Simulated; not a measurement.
# ScSi2: other elements on the same sites, part 2 of 3

The structure type of ScSi2 is kept and its elements are changed: Sc → Sb; Si → Ge. Wanted are volume, gap and formation energy of each.

DFT PBE, scalar-relativistic, plane waves, PAW.

### 5 The relaxation (Si2Sb)

File input.yaml:

```yaml
crystal:
  lattice:
    - [4.2817834366, 0.0, 0.0]
    - [-2.1408917183, 3.7081332296, 0.0]
    - [0.0, 0.0, 3.7099959791]
  atoms:
    - { symbol: Sb, position: [0.0, 0.0, 0.0] }
    - { symbol: Si, position: [0.3333333333, 0.6666666667, 0.5] }
    - { symbol: Si, position: [0.6666666667, 0.3333333333, 0.5] }
basis:
  ecutwfc: 420
kpoints:
  mp_grid: { grid: [12, 12, 12] }
hamiltonian:
  xc: pbe
scf:
  occupations: { method: gaussian, width: 0.1 }
output:
  forces: true
  stress: true
  eigenvalues: true
relax:
  adjacent_minimum: "off"
  f_tol: 0.01
  max_steps: 60
  cell: { stress_tol: 0.1 }
```

Run with:

```console
$ dft run input.yaml --threads 1 --pin off --max-ram 2560MiB --backend cpu --events-out ev --progress --plain --runs-dir out
```

Output, shortened:

```text
Warning: RAYON_NUM_THREADS=1 ignored (pool sized by the plan → 1); use --threads N
[...]
Pseudopotentials: kind: paw
Pseudopotential: Sb, paw, valence charge 15, recommended cutoff 420 eV (normal), Sb.paw
Pseudopotential: Si, paw, valence charge 4, recommended cutoff 420 eV (normal), Si.paw
Functional definition: PBE
[...]
Crystal: 3 atoms, lattice volume = 58.905 Å³
[...]
  cell:  # Å, volume = 59.6436 Å³
    - [4.2486205851532235, 1.978111667972587e-33, 0.0]
    - [-2.1243102925766117, 3.679413357784198, 1.4175398640464987e-18]
    - [0.0, 1.4182519532596335e-18, 3.815377145719677]
  atoms:
    - { symbol: Sb, position: [1.840432012762533e-34, 1.0820415023869241e-34, -4.636507688359277e-69] }
    - { symbol: Si, position: [0.3333333333333333, 0.6666666666666666, 0.5] }
    - { symbol: Si, position: [0.6666666666666665, 0.3333333333333333, 0.5] }
```

Run time: 35 s. Hardware: 1 thread of Intel Xeon Platinum 8488C (Sapphire Rapids), shared host; peak memory 0.48 GiB.

Step by step:

| step | E - E(step 1) (eV/cell) | largest force component (eV/Å) | pressure (GPa) | volume (Å³) |
| --- | --- | --- | --- | --- |
| 1 | 0.0000 | 0.0000 | 0.45 | 58.91 |
| 2 | -0.0091 | 0.0000 | -0.60 | 60.11 |
| 3 | -0.0104 | 0.0000 | 0.04 | 59.64 |
| 4 | -0.0105 | 0.0000 | 0.04 | 59.64 |

Step 1 is the start. Step 4 repeats the geometry before it on a plane-wave basis chosen anew for that cell, so its energy need not be comparable with the rows above.

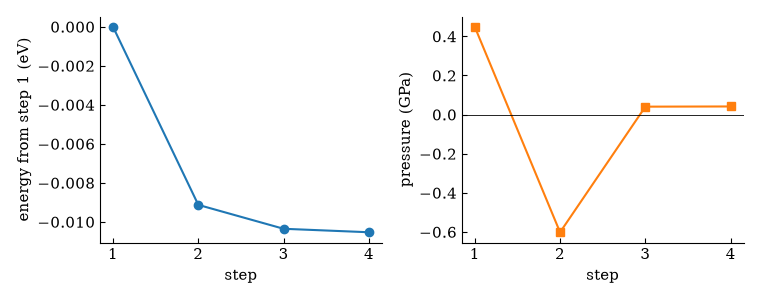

Energy and pressure along the relaxation.

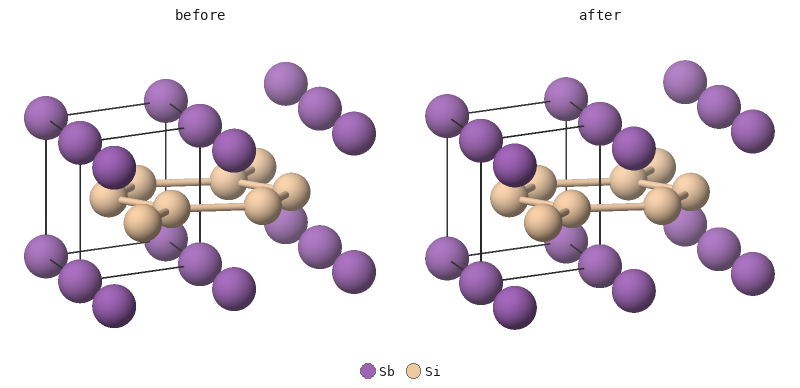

The structure before (left) and after (right) the relaxation, drawn at the same scale.

|  | before | after | change |
| --- | --- | --- | --- |
| a (Å) | 4.282 | 4.249 | -0.8 % |
| b (Å) | 4.282 | 4.249 | -0.8 % |
| c (Å) | 3.710 | 3.815 | +2.8 % |
| volume (Å³/atom) | 19.64 | 19.88 | +1.3 % |
| shortest distance (Å) | 2.472 | 2.453 | -0.8 % |
| space group (0.01 Å) | P6/mmm | P6/mmm | same |

Forces and stress were held to the start's 24 operations: a distortion of lower symmetry was not tested.

### 6 Si → Ge: the starting cell

The start of ScGe2: fractional positions of relaxed ScSi2, cell scaled by 1.031, a guess from tabulated radii.

### 7 Quick check of gap, pressure and forces (ScGe2)

File input.yaml:

```yaml
crystal:
  lattice:
    - [4.1603573117, 0.0, 0.0]
    - [-2.0801786558, 3.6029751207, 0.0]
    - [0.0, 0.0, 3.7200775622]
  atoms:
    - { symbol: Sc, position: [0.0, 0.0, 0.0] }
    - { symbol: Ge, position: [0.3333333333, 0.6666666667, 0.5] }
    - { symbol: Ge, position: [0.6666666667, 0.3333333333, 0.5] }
basis:
  ecutwfc: 420
kpoints:
  mp_grid: { grid: [6, 6, 6] }
hamiltonian:
  xc: pbe
scf:
  occupations: { method: gaussian, width: 0.1 }
output:
  forces: true
  stress: true
  eigenvalues: true
```

Run with:

```console
$ dft run input.yaml --threads 1 --pin off --max-ram 2560MiB --backend cpu --events-out ev --progress --plain --runs-dir out
```

Output, shortened:

```text
[...]
SCF converged after 7 iterations
Free energy (F): -10726.400742 eV
[...]
E sigma→0 (E₀):  -10726.390563 eV
Entropy (-TS):   -0.020359 eV (-6.786 meV/atom)
Fermi energy:    12.433828 eV
[...]
--- Forces (eV/Å), atoms counted from 1 ---
  atom   1  Sc     0.00000000     0.00000000     0.00000000
  atom   2  Ge    -0.00000000     0.00000000     0.00000000
  atom   3  Ge     0.00000000    -0.00000000     0.00000000
[...]
--- Stress (GPa, compression-positive) ---
        9.627807       0.000000       0.000000
        0.000000       9.627807       0.000000
        0.000000       0.000000      -0.415716
  P = ⅓ Tr σ = 6.2800 GPa (62.800 kbar)
--- Band table (eV; the first three rows and the last of 28) ---
[... band rows left out ...]
[...]
```

It took 1.8 s on 1 thread of Intel Xeon Platinum 8488C (Sapphire Rapids), shared host; peak memory 0.41 GiB.

The probe gives pressure 6.3 GPa, largest force 0.00 eV/Å, gap on this mesh none (metal). The gap decides the next run's mesh: 12×12×12 points.

[end of part 2 of 3]
